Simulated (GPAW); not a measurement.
# Dielectric function and optical constants of TiB2, part 2 of 2

Aim: the dielectric function of TiB2, and the optical constants that follow from it.

GPAW 26.7.0; DFT, PBE, plane-wave PAW (GPAW data sets), scalar-relativistic, RPA, optical limit.

So far. Step 2 (Ground state): There are states at the Fermi level within the smearing, so the occupations stay smeared and the carriers get a Drude term.

## 4. Dielectric function, RPA (continued)

Values under 1 per cm are given as 1; sum at mesh points, not converged in k. Absorption coefficient against photon energy:

| photon energy (eV) | E ∥ x (1/cm) | E ∥ z (1/cm) |
| --- | --- | --- |
| 1.99 | 6.5e5 | 7.1e5 |
| 3.98 | 8.8e5 | 9.0e5 |
| 6.02 | 1.0e6 | 1.2e6 |
| 8.03 | 1.5e6 | 1.8e6 |
| 10.03 | 1.8e6 | 1.6e6 |
| 12.02 | 2.3e6 | 1.8e6 |
| 14.04 | 2.2e6 | 1.8e6 |
| 16.03 | 2.1e6 | 1.6e6 |
| 18.05 | 1.8e6 | 1.3e6 |

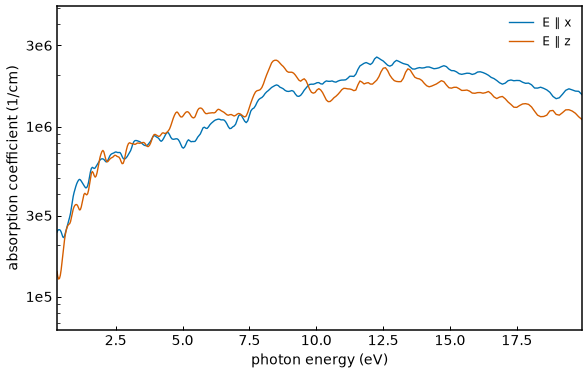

Absorption coefficient, plotted against photon energy.

The reflectivity at normal incidence has structure finer than the step of the table below, so its rows give means over 1 eV, whole bins alone (the curve runs from 0.305 to 19.9 eV). Peaks (eV: height): E ∥ x 6.2: 33.3, 8.5: 40.4, 12.5: 50.6, 13.4: 52.0, 14.9: 54.1, 16.4: 54.4, 18.0: 50.6; E ∥ z 3.0: 47.7, 4.8: 46.3, 8.8: 60.9, 12.7: 50.8, 13.6: 53.2, 14.8: 47.2.

Sum at mesh points, not converged in k. Table of reflectivity at normal incidence by photon energy; means over each step:

```csv
photon energy (eV),E ∥ x (%),E ∥ z (%)
1,60.2,56.9
2,53.1,52.8
3,44.9,44.9
4,39.6,40.5
5,31.4,43.0
6,32.1,39.4
7,29.1,32.3
8,35.7,43.8
9,35.6,58.6
10,35.3,45.7
11,35.0,32.8
12,44.4,36.2
13,49.6,44.2
14,48.2,46.6
15,51.1,42.9
16,50.3,38.2
17,48.0,35.2
18,48.0,27.2
19,41.0,19.7
```

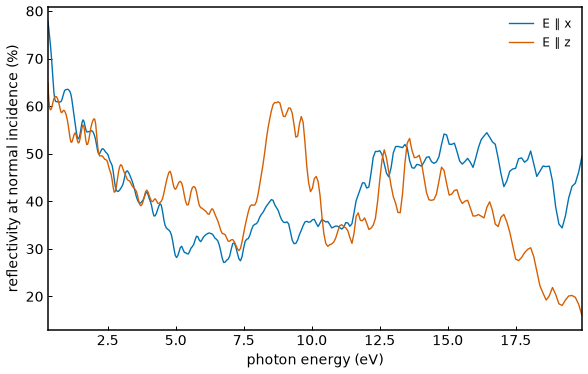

Reflectivity at normal incidence, plotted against photon energy.

Sum at mesh points, not converged in k. Im ε, E ∥ x against photon energy; read off at these points:

| photon energy (eV) | without local fields | with local fields |
| --- | --- | --- |
| 1.0 | 43.4 | 43.2 |
| 1.6 | 27.1 | 26.8 |
| 2.0 | 19.8 | 19.6 |
| 3.0 | 12.6 | 12.4 |
| 4.0 | 9.33 | 9.13 |
| 5.0 | 5.98 | 5.76 |
| 6.0 | 7.54 | 7.17 |
| 7.0 | 6.54 | 6.28 |
| 8.0 | 8.02 | 7.78 |
| 9.0 | 5.65 | 5.52 |
| 10.0 | 5.71 | 5.46 |
| 11.0 | 5.13 | 4.81 |
| 12.0 | 4.75 | 4.68 |
| 13.0 | 3.11 | 3.21 |
| 14.0 | 2.11 | 2.18 |
| 15.0 | 1.31 | 1.42 |
| 16.0 | 1.17 | 1.29 |
| 17.0 | 0.824 | 0.895 |
| 18.0 | 0.595 | 0.678 |
| 19.0 | 0.528 | 0.593 |

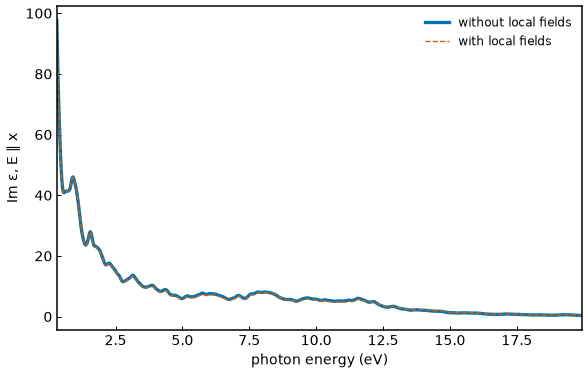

Im ε, E ∥ x, plotted against photon energy.

The loss function −Im 1/ε at q → 0 has structure finer than the step of the table below, so its rows give means over 1 eV, whole bins alone (the curve runs from 0.305 to 19.9 eV). Peaks (eV: height): E ∥ x 19.1: 1.11; E ∥ z 18.3: 1.53.

Sum at mesh points, not converged in k. Loss function −Im 1/ε at q → 0 against energy loss; means over each step:

| energy loss (eV) | E ∥ x | E ∥ z |
| --- | --- | --- |
| 1 | 0.0275 | 0.0260 |
| 2 | 0.0508 | 0.0452 |
| 3 | 0.0816 | 0.0708 |
| 4 | 0.111 | 0.0870 |
| 5 | 0.148 | 0.0971 |
| 6 | 0.135 | 0.131 |
| 7 | 0.152 | 0.154 |
| 8 | 0.127 | 0.0981 |
| 9 | 0.176 | 0.115 |
| 10 | 0.181 | 0.251 |
| 11 | 0.198 | 0.305 |
| 12 | 0.166 | 0.275 |
| 13 | 0.196 | 0.279 |
| 14 | 0.254 | 0.362 |
| 15 | 0.288 | 0.482 |
| 16 | 0.356 | 0.664 |
| 17 | 0.501 | 0.942 |
| 18 | 0.622 | 1.29 |
| 19 | 0.943 | 1.36 |

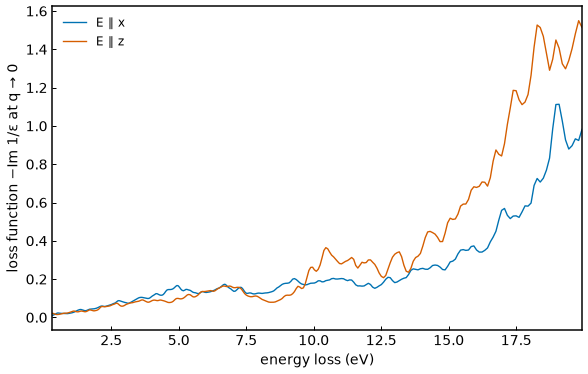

Loss function −Im 1/ε at q → 0, plotted against energy loss.

Optical constants at common wavelengths, from n + ik = √ε:

| wavelength (nm) | n x | k x | R (%) x | 1/α x | n z | k z | R (%) z | 1/α z |
| --- | --- | --- | --- | --- | --- | --- | --- | --- |
| 1550 | 5.62 | 3.747 | 61.2 | 33 nm | 5.39 | 3.373 | 58.7 | 37 nm |
| 1064 | 3.99 | 4.128 | 61.9 | 21 nm | 4.52 | 2.745 | 52.4 | 31 nm |
| 800 | 4.06 | 3.407 | 56.4 | 19 nm | 4.62 | 3.120 | 55.3 | 20 nm |
| 633 | 3.18 | 3.246 | 54.6 | 16 nm | 3.83 | 3.504 | 57.0 | 14 nm |
| 450 | 2.43 | 2.365 | 44.0 | 15 nm | 2.97 | 2.170 | 42.0 | 17 nm |
| 405 | 2.74 | 2.334 | 43.6 | 14 nm | 2.82 | 2.572 | 46.8 | 13 nm |
| 193 | 1.94 | 1.686 | 32.4 | 9.1 nm | 1.76 | 1.912 | 37.6 | 8.0 nm |

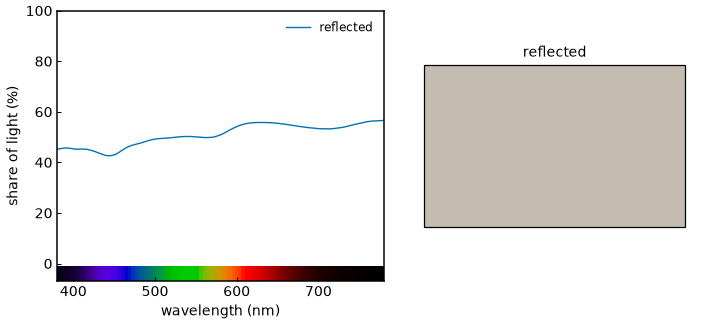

Light reflected across the visible range, with the colour that it makes of daylight (sRGB).

A polished face would reflect 51 % of daylight and look faintly yellow (CIE x = 0.328, y = 0.343 under D65).

## 5. Results

At this level (PBE, RPA) TiB2 is a metal. The mesh is too coarse to trust the carriers' weight, the reflectivity or the colour to better than tens of per cent. A polished face would reflect 51 % of daylight and look faintly yellow (CIE x = 0.328, y = 0.343 under D65). The carriers' damping of 0.1 eV is typed, not computed; it shapes the response at the lowest energies. In this version of GPAW the matrix elements of the optical limit are incomplete, which can lower ε − 1 by up to a tenth where first-row anions or d states rule, and shift it by more in d metals. GPAW's carrier term has the form −ωp²/(ω + i·rate)², which damps like twice the rate and fails at low energy, so the curves leave the lowest energies out. The sum runs over mesh points 0.13 Å⁻¹ apart with no interpolation, so peaks are partly noise of the mesh, and the Drude plasma energy, a sum over the Fermi surface, isn't converged.

What the underlying runs cost (GPAW, PBE, TiB2, 3 atoms, cutoff 400 eV), all on 1 thread of Arm Neoverse V1, shared host:

| run | k-mesh | local-field cutoff | wall time |
| --- | --- | --- | --- |
| SCF | 9×9×7 | – | 7.7 s |
| states at fixed density | 18×18×18 | – | 67 s |
| dielectric function | 18×18×18 | 80 eV | 22 s |

Each time is that of one step. Some steps read the files of earlier runs, which need not all be listed here.

[Machine, clock and banner lines and Python warnings are left out of the logs.]

[Logs are printed without paths, hosts, clocks, repeated set-up lines and the standing remarks that a program may print on its own settings, such as how far it seeks lower states.]

[Hosts, paths, dates, database ids (printed as entryN), source tags and the programs' standing remarks are cut or masked in the printed files.]
